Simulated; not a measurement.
# Ga_C in C (Fd-3m), charge +1, part 2 of 2

Wanted: the geometry of Ga_C at charge +1 in C (Fd-3m), and the states that it brings. We take a cell of 128 host atoms with 1 C taken out and 1 Ga put in.

Plane-wave PAW DFT, PBEsol and HSE06; relaxation and single points of a defect supercell at fixed charge in a uniform background.

So far. Step 2 (Relaxation, PBEsol): After 80 cycles the residual stands at 0.0013, against 0.0031 at cycle 41 and a least value of 6.4e-4. The cap of 80 cycles in the input ended the loop.

In doubt: a hybrid run on one k-point (steps 4, 5), which bears on gaps, levels and energies.

## Step 4: Relaxing the atoms, HSE06

Level of this step: plane-wave PAW DFT, HSE06; relaxation of all atoms of a supercell at fixed charge in a uniform background; PAW set soft_1.

A change of functional changes the forces, most of all where a carrier localises, so the structure is relaxed again under HSE06.

Contents of qp1.hrelax/input.yaml:

```yaml
crystal:
  checkpoint: "../qp1.relax_smeared.run"
  host: checkpoint
total_charge: 1
basis:
  ecutwfc: 420
  xc_grid: 2
hamiltonian:
  xc: hse06
  pseudopotentials: { kind: paw, paw: { folder: soft_1 } }
kpoints:
  mp_grid: { grid: [1, 1, 1], shift: [0.25, 0.25, 0.25] }
scf:
  occupations: { method: fermi_dirac, width: 0.01 }
  max_iter: 80
output:
  forces: true
  charged_corrections:
    epsilon: 5.87
    static_epsilon: 5.87
    defect_position: [0.5, 0.5, 0.5]
relax:
  f_tol: 0.03
  max_steps: 40
  escape_saddle: false
checkpoint:
  read: "../qp1.relax_smeared.run"
  write: "../qp1.hrelax.run"
  compress: false
  write_wavefunctions: true
  write_every: 100000
```

On the command line:

```console
$ dft run input.yaml --threads 8 --pin off --max-ram 18841MiB --backend cpu --events-out ev --progress --plain --runs-dir out
```

Numbers of over 12 decimals in the logs are rounded to 6 here.

What it wrote:

```text
[...]
Warning: kpoints.mp_grid.shift: disabling space-group detection — at a shift other than 0 and half a step a hybrid functional's run that is held to the crystal's symmetry can end above its lowest state, and by default nothing tells of it, so the full k-mesh [...]
Warning: checkpoint.read: hamiltonian.xc differs: saved pbesol, current hse06; the SCF iterates under this deck's functional from the saved state
crystal.checkpoint: the structure is that of <dir>, a `relax` run, at its step 13: its result, under pbesol at a charge of 1 e; 128 atoms read, 0 with a starting moment; this deck's functional is hse06; crystal.structure_sha256 for this input is
exact exchange: scf.exx.singularity resolves to wigner_seitz, which cuts the screened interaction at the faces of the exchange supercell's Wigner-Seitz cell, so that each pair interacts once, at the shortest of its separations (the periodic images that this [...]
[...]
Crystal: 128 atoms, lattice volume = 718.100 Å³
Basis set: ecut = 420 eV, 14163 PW (Γ), exchange–correlation on 144×144×144 points (8 copies of the dense FFT grid, shifted against one another)
Bands: 388, of which v1, the nominal top of the filled ones, is band 260 counted from 1 (259 counted from 0)
Symmetry: 1 space group operations
k-points: 1
[...]
SCF iter   7: F=-35636.145242 eV  HF=-35636.145242 eV  |F-HF|=1.29e-9  |Δ(HF+E_count)|=   1.09e-7  Δρ=1.04e-6  dr2=6.33e-9  ethr=4.38e-11  ⟨swp⟩=5.0  Hψ=852  notcnv=0  defer=5
SCF 1 converged in 7 iterations: F = -35636.145242 eV  dr2 = 6.33e-9
[...]
Exchange kernel: α = 0.2500, screened, ω = 0.2079 Å⁻¹, Wigner–Seitz truncation, v(0) = 860.9599 eV·Å³, q-mesh 1×1×1, nearest image of the exchange supercell L = 10.05 Å, pair-density grid 40×40×40, without the augmentation charges, whose exchange is taken in [...]
Frozen-core exchange: fock
[...]
SCF iter  10: F=-35646.072104 eV  HF=-35646.072108 eV  |F-HF|=3.58e-6  |Δ(HF+E_count)|=   1.64e-4  Δρ=4.96e-5  dr2=4.79e-5  ethr=1.83e-9  ⟨swp⟩=5.0  Hψ=1056  notcnv=0
SCF 2 stopped early in 10 iterations: F = -35646.072104 eV  dr2 = 4.79e-5
  Residual-converged pass: ⟨swp⟩=3.0  Hψ=682  notcnv=0  max |occ|·‖R‖ = 6.0e-6 eV (tolerance 6.7e-6 eV)  dr2=4.79e-5  dr2_onsite=6.77e-7  max |Δocc| = 9.7e-20
hybrid outer 1: dexx = +1.483e-1 eV, tail = 1.94e-4 eV
SCF iter   1: F=—  HF=-35646.069808 eV  |F-HF|=—  |Δ(HF+E_count)|=         —  Δρ=8.49e-5  dr2=8.27e-5  ethr=1.86e-7  ⟨swp⟩=11.0  Hψ=1079  notcnv=0
[...]
SCF iter   6: F=-35646.069808 eV  HF=-35646.069808 eV  |F-HF|=5.73e-8  |Δ(HF+E_count)|=   1.35e-8  Δρ=2.69e-6  dr2=8.65e-8  ethr=5.09e-11  ⟨swp⟩=6.0  Hψ=735  notcnv=0  defer=3
SCF 3 converged in 6 iterations: F = -35646.069808 eV  dr2 = 8.65e-8
[...]
hybrid outer 2: dexx = +2.174e-5 eV, tail = 2.45e-7 eV, Δε = 2.07e-3 eV (about 1.01e-4 eV left of the loop's levels), ΔF = 1.98e-2 eV/Å (tail 2.85e-3)
WARN: the filled states extend beyond the cell (their overlap across the Brillouin zone is 0.202, against 0 in a metal and nearly 1 for localised states). With one k-point a hybrid's gap, moments and forces can then be wrong. [...]
relax step   1: F+E_penalty+E_count = -35646.06980842 eV  Δ(F+E_penalty+E_count) = +0.000e0 eV  max|allowed force component| = 4.091e-1 eV/Å  Δτ_max = 0.0000 Å  (23 SCF iters, accepted)
[...]
relax step   2: F+E_penalty+E_count = -35646.07899403 eV  Δ(F+E_penalty+E_count) = -9.186e-3 eV  max|allowed force component| = 2.292e-1 eV/Å  Δτ_max = 0.0079 Å  (10 SCF iters, dr2 threshold 1.05e-5 eV, accepted)
relax step   3: F+E_penalty+E_count = -35646.08561602 eV  Δ(F+E_penalty+E_count) = -6.622e-3 eV  max|allowed force component| = 1.057e-1 eV/Å  Δτ_max = 0.0102 Å  (13 SCF iters, dr2 threshold 3.28e-6 eV, accepted)
relax step   4: F+E_penalty+E_count = -35646.08627262 eV  Δ(F+E_penalty+E_count) = -6.566e-4 eV  max|allowed force component| = 3.866e-2 eV/Å  Δτ_max = 0.0037 Å  (14 SCF iters, dr2 threshold 2.38e-6 eV, accepted)
[...]
relax step   5: F+E_penalty+E_count = -35646.08657127 eV  Δ(F+E_penalty+E_count) = -2.987e-4 eV  max|allowed force component| = 1.492e-2 eV/Å  Δτ_max = 0.0024 Å  (14 SCF iters, accepted)
hybrid SCF converged: 2 outer / 14 inner (+0 warm-up), last move |dexx| = 2.21e-7 eV, tail = 2.20e-7 eV
Stability not checked: this state was not tested for a lower state beside it, because the functional holds exact exchange (a hybrid, or Hartree-Fock), whose exchange loop this test does not read (fock_operator; see scf.lower_state_search)
Free energy (F): -35646.086571 eV
[...]
Internal energy: -35646.086571 eV  (E = F + TS)
E sigma→0 (E₀):  -35646.086571 eV
Fermi energy:    13.659689 eV
[...]
--- Forces (eV/Å), atoms counted from 1 ---
  atom   1  C      0.00127080    -0.00066659     0.00121282
  atom   2  C      0.00064036    -0.00211273     0.00082100
  [... 51 atoms left out ...]
  atom  54  C     -0.00253476     0.00173317    -0.00471308
  [... 6 atoms left out ...]
  atom  61  C      0.00211546    -0.00324788     0.00161702
  [... 15 atoms left out ...]
  atom  77  C      0.00212888     0.00427438     0.00103980
  atom  78  C      0.01025893    -0.00852045     0.01491991
  atom  79  C     -0.00334904     0.00185669    -0.00309107
  [... 4 atoms left out ...]
  atom  84  C     -0.00986033     0.00219162    -0.00024997
  atom  85  Ga     0.00023223    -0.01083644    -0.00376932
  atom  86  C     -0.00374747     0.01463385    -0.00110834
  [... 4 atoms left out ...]
  atom  91  C      0.00578706    -0.00096266    -0.00072722
  [... 17 atoms left out ...]
  atom 109  C     -0.00386870     0.00350011    -0.00625138
  [... 19 atoms left out ...]
  max |Σ_I F_I| component: 6.91e-4 eV/Å
--- Charged-cell corrections in eV (Makov–Payne, q = +1.000 e, ε = 5.870) ---
[...]
E_corr1          = +0.395605  (monopole, q²α_M/2εL)
[...]
--- Band table (eV) ---
[...]
guard bands above this table: 36 of the run's 388 bands. The solve was not asked for them (output.publish_guard_bands: true or output.eigenvalues: true publishes all)
--- Relaxed structure (5 steps of the walk, 5 accepted, 0 SCFs on fresh bases) ---
  F+E_penalty+E_count = -35646.08657127 eV   max|allowed force component| = 1.492e-2 eV/Å
  atoms:
    - { symbol: C, position: [9.423401507203208e-5, -0.000156, 1.4989301369631556e-5] }
    - { symbol: C, position: [0.062680, 0.062143, 0.062605] }
    [... 51 atoms left out ...]
    - { symbol: C, position: [0.282197, 0.567745, 0.575511] }
    [... 6 atoms left out ...]
    - { symbol: C, position: [0.246484, 0.752876, 0.500788] }
    [... 15 atoms left out ...]
    - { symbol: C, position: [0.499991, 0.247359, 0.499917] }
    - { symbol: C, position: [0.573043, 0.277745, 0.573050] }
    - { symbol: C, position: [0.499010, 0.250476, 0.750852] }
    [... 4 atoms left out ...]
    - { symbol: C, position: [0.575542, 0.567797, 0.282139] }
    - { symbol: Ga, position: [0.498199, 0.507216, 0.498050] }
    - { symbol: C, position: [0.573323, 0.571142, 0.573264] }
    [... 4 atoms left out ...]
    - { symbol: C, position: [0.500909, 0.752920, 0.246293] }
    [... 17 atoms left out ...]
    - { symbol: C, position: [0.750888, 0.250549, 0.498920] }
    [... 19 atoms left out ...]
```

The job ended after 11 min (8 threads of Arm Neoverse V2, shared host; peak memory 3.3 GiB; 88 min of CPU time).

Relaxation path:

```
step  energy less that of the first step (eV)  largest force component (eV/Å)
   1                                   0.0000                          0.4091
   2                                  -0.0092                          0.2292
   3                                  -0.0158                          0.1057
   4                                  -0.0165                          0.0387
   5                                  -0.0168                          0.0149
```

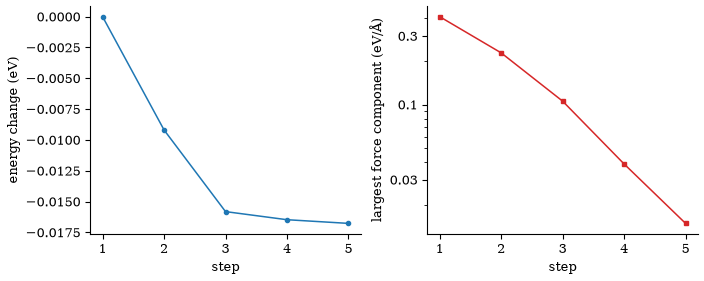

Energy and largest force along the relaxation.

The atoms that moved most (Å):

```
atom      dx      dy      dz  length
Ga85   0.011  -0.010   0.010   0.018
 C78  -0.007   0.012  -0.007   0.016
 C77   0.006  -0.004   0.006   0.009
 C79   0.005  -0.005   0.006   0.009
C109   0.006  -0.004   0.005   0.009
 C86  -0.002   0.007  -0.002   0.008
 C84  -0.005   0.001  -0.003   0.006
 C54  -0.004   0.001  -0.005   0.006
```

The largest force component ends at 0.0149 eV/Å, within the tolerance of 0.03 eV/Å. The energy fell by 0.02 eV.

Neighbours of Ga85 at the end:

```
atom  distance (Å)
 C86         1.760
 C84         1.775
 C54         1.776
 C78         1.883
 C61         2.500
 C91         2.501
 C93         2.517
C109         2.560
 C79         2.561
C117         2.562
 C87         2.563
 C83         2.573
 C53         2.573
C115         2.576
 C55         2.577
 C77         2.594
```

## Step 5: Single point

This run also reports how far each state near the gap is spread.

Contents of qp1.hybq/input.yaml:

```yaml
crystal:
  checkpoint: "../qp1.hrelax.run"
  host: checkpoint
total_charge: 1
basis:
  ecutwfc: 420
  xc_grid: 2
hamiltonian:
  xc: hse06
  pseudopotentials: { kind: paw, paw: { folder: soft_1 } }
kpoints:
  mp_grid: { grid: [1, 1, 1], shift: [0.25, 0.25, 0.25] }
scf:
  occupations: { method: fermi_dirac, width: 0.01 }
  max_iter: 80
output:
  forces: true
  charged_corrections:
    epsilon: 5.87
    static_epsilon: 5.87
    defect_position: [0.5, 0.5, 0.5]
  eigenvalues: true
  eigenstates: { localisation: true }
  populations: true
checkpoint:
  read: "../qp1.hrelax.run"
  write: "../qp1.hybq.run"
  compress: false
  write_wavefunctions: false
  write_every: 100000
```

What it wrote:

```text
[...]
Crystal: 128 atoms, lattice volume = 718.100 Å³
Basis set: ecut = 420 eV, 14163 PW (Γ), exchange–correlation on 144×144×144 points (8 copies of the dense FFT grid, shifted against one another)
Bands: 388, of which v1, the nominal top of the filled ones, is band 260 counted from 1 (259 counted from 0)
Symmetry: 1 space group operations
k-points: 1
[...]
Stability of the state it starts from, as read at its close in the unpolarized treatment: not read, because the functional holds exact exchange (a hybrid, or Hartree-Fock), whose exchange loop this test does not read (fock_operator)
[...]
Frozen-core exchange: fock
[...]
SCF iter   3: F=-35646.086571 eV  HF=-35646.086571 eV  |F-HF|=4.46e-9  |Δ(HF+E_count)|=   4.03e-8  Δρ=1.14e-6  dr2=1.32e-8  ethr=3.73e-12 (applied; sched 1.22e-12)  ⟨swp⟩=2.0  Hψ=1342  notcnv=0
SCF 1 converged in 3 iterations: F = -35646.086571 eV  dr2 = 1.32e-8
[...]
atom  85  Ga     0.00070219    -0.01152606    -0.00334713
  atom  86  C     -0.00383183     0.01475175    -0.00115127
  [... 4 atoms left out ...]
  atom  91  C      0.00575985    -0.00099620    -0.00071913
  [... 17 atoms left out ...]
  atom 109  C     -0.00383642     0.00348594    -0.00633853
  [... 19 atoms left out ...]
  max |Σ_I F_I| component: 3.65e-6 eV/Å
--- Charged-cell corrections in eV (Makov–Payne, q = +1.000 e, ε = 5.870) ---
[...]
E_corr1          = +0.395605  (monopole, q²α_M/2εL)
[...]
--- Band table (eV) ---
[...]
--- Löwdin populations: 128 sites ---
  site symbol       q [e]
     0      C      3.9806
     1      C      3.9789
  [... 51 atoms left out ...]
    53      C      4.2404
  [... 6 atoms left out ...]
    60      C      3.9637
  [... 15 atoms left out ...]
    76      C      3.9706
    77      C      4.0460
    78      C      3.9664
  [... 4 atoms left out ...]
    83      C      4.2422
    84     Ga     12.1970
    85      C      4.2891
  [... 4 atoms left out ...]
    90      C      3.9637
  [... 17 atoms left out ...]
   108      C      3.9664
  [... 19 atoms left out ...]
  spilling = 0.003515 (of n_electrons = 520.000000)
[key lines of the parts left out:]
Free energy (F): -35646.086571 eV
Fermi energy:    13.659681 eV
```

It took 2 min on 8 threads; peak memory 3.2 GiB; 15 min of CPU time.

States next to the filling edge at the first k-point, on the run's own zero (eigenstates.tsv). The participation number counts the atoms that a state is spread over, of 128; bands count from 0.

```
spin  band  energy (eV)  occupation  participation  largest share on  share
both   254       11.703        2.00          105.4               C10   0.02
both   255       12.029        2.00           92.3               C86   0.04
both   256       12.423        2.00           68.7               C84   0.06
both   257       12.527        2.00           80.2               C78   0.06
both   258       12.980        2.00           13.7               C86   0.22
both   259       13.308        2.00           22.4               C84   0.12
both   260       14.011        0.00           17.8               C78   0.19
both   261       18.923        0.00          106.6               C77   0.02
both   262       18.942        0.00          117.7              C103   0.01
both   263       18.974        0.00          112.9              C128   0.02
both   264       19.000        0.00          118.0              C109   0.01
```

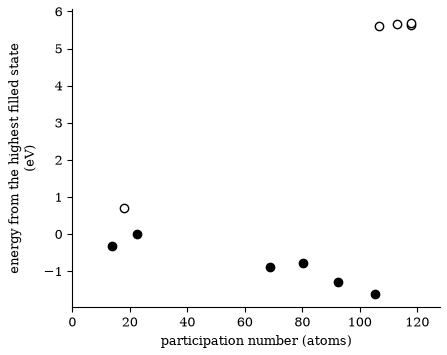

States next to the filling edge at the first k-point: energy against spread. Filled marks are occupied, open marks empty.

Under HSE06 at one point at (¼, ¼, ¼), the highest filled state is spread over 22 of 128 atoms, and the lowest empty one, 0.70 eV above it, is spread over 18 of 128 atoms.

Valence electrons by atom (Löwdin), nearest atoms first, with the excess over far atoms of the same element, which can also hold differences between inequivalent host sites (the log counts sites from 0):

```
atom  distance from the centre (Å)  electrons  excess
Ga85                          0.06     12.197       -
 C86                          1.79      4.289   0.310
 C54                          1.79      4.240   0.261
 C84                          1.79      4.242   0.263
 C78                          1.82      4.046   0.067
C109                          2.51      3.966  -0.013
 C79                          2.51      3.966  -0.013
 C77                          2.54      3.971  -0.009
```

From the caveats of place-levels on the HSE06 run of this state at one point at (¼, ¼, ¼), each cut to its opening words:

- charge +1: how wide its charge is, is not read beside other atoms or cores, and a band state would take no correction
- charge +1: flagged: gap may close across zone

## Step 6: Outcome

```yaml
charge: +1
total_moment: none, the run has no spin polarisation
energy_gained_in_the_first_finished_relaxation_of_this_state_as_set_up: 15.57 eV, from the randomly displaced start
largest_displacement_from_the_ideal_sites_hse06: 0.28 Å, counted against the far atoms
neighbours_of_ga85_hse06: C 1.76, C 1.77, C 1.78, C 1.88, C 2.50, C 2.50, C 2.52, C 2.56 Å
correction_by_place_levels_image_charge_and_alignment_hse06: 0.45 eV
move_of_ga85_off_its_site: 0.06 Å
highest_filled_state_at_the_first_k_point: spread over 22 of 128 atoms
lowest_empty_state_at_the_first_k_point: 0.70 eV above it, spread over 18 of 128 atoms
```

**Reading.** At charge +1 the cell relaxes by 15.57 eV from its start (a figure that depends in part on that start) in its first finished relaxation; after the last one (HSE06) atoms stand up to 0.28 Å from the ideal sites; at the first k-point the highest filled state is spread over 22 of 128 atoms and the lowest empty one lies 0.70 eV above it. place-levels (HSE06) holds charge +1 at 0 μB, and puts (+1/0) at 0.18 eV above the valence top, with a gap of 5.29 eV. The energy fell by 15.574 eV from the randomly displaced start; against the sites as typed, C78 ends farthest off, by 0.27 Å. Under HSE06, first to last step the energy falls by 0.017 eV; the largest move, 0.018 Å, is that of Ga85. Fixed occupations did not converge here, and a width of 0.01 eV did. Filled and empty levels lie under 1 eV apart, and no spin-polarised run was made, so a triplet could lie lower. Limits: one k-point off the zone centre stands for the whole zone.

[Logs are printed without paths, hosts, clocks, repeated set-up lines and the standing remarks that a program may print on its own settings, such as how far it seeks lower states.]

[Hosts, paths, dates, database ids (printed as entryN), source tags and the programs' standing remarks are cut or masked in the printed files.]

[A defect's name tells the site on which it was built; relaxed atoms can leave that site.]

[For some hosts the program warned that the k-mesh of the response run may be too coarse for force constants and the static dielectric constant; such warnings are not shown here.]
